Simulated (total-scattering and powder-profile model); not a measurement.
# AlRh: the same G(r) from short and from long data

AlRh, cubic, space group Pm3̄m (No. 221), with a = 2.977 Å (computed by DFT). G(r) was computed from the structure for neutrons, with the data cut at Q = 16 and 35 Å⁻¹.

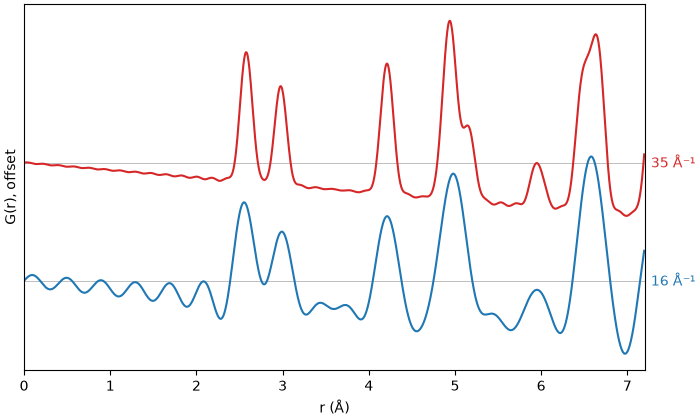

Two distances can be told apart only if they differ by about π/Q_max, which is 0.20 Å at 16 Å⁻¹ and 0.09 Å at 35 Å⁻¹. Thermal motion sets another limit: the pairs at the first distance alone give a peak about 0.16 Å wide, however far the data go. The cut also leaves ripples around every peak, with a period of about 2π/Q_max, 0.39 Å in the lowest curve. They are no distances, though they look like small peaks. Whether AlRh takes this structure at room conditions isn't tested here.
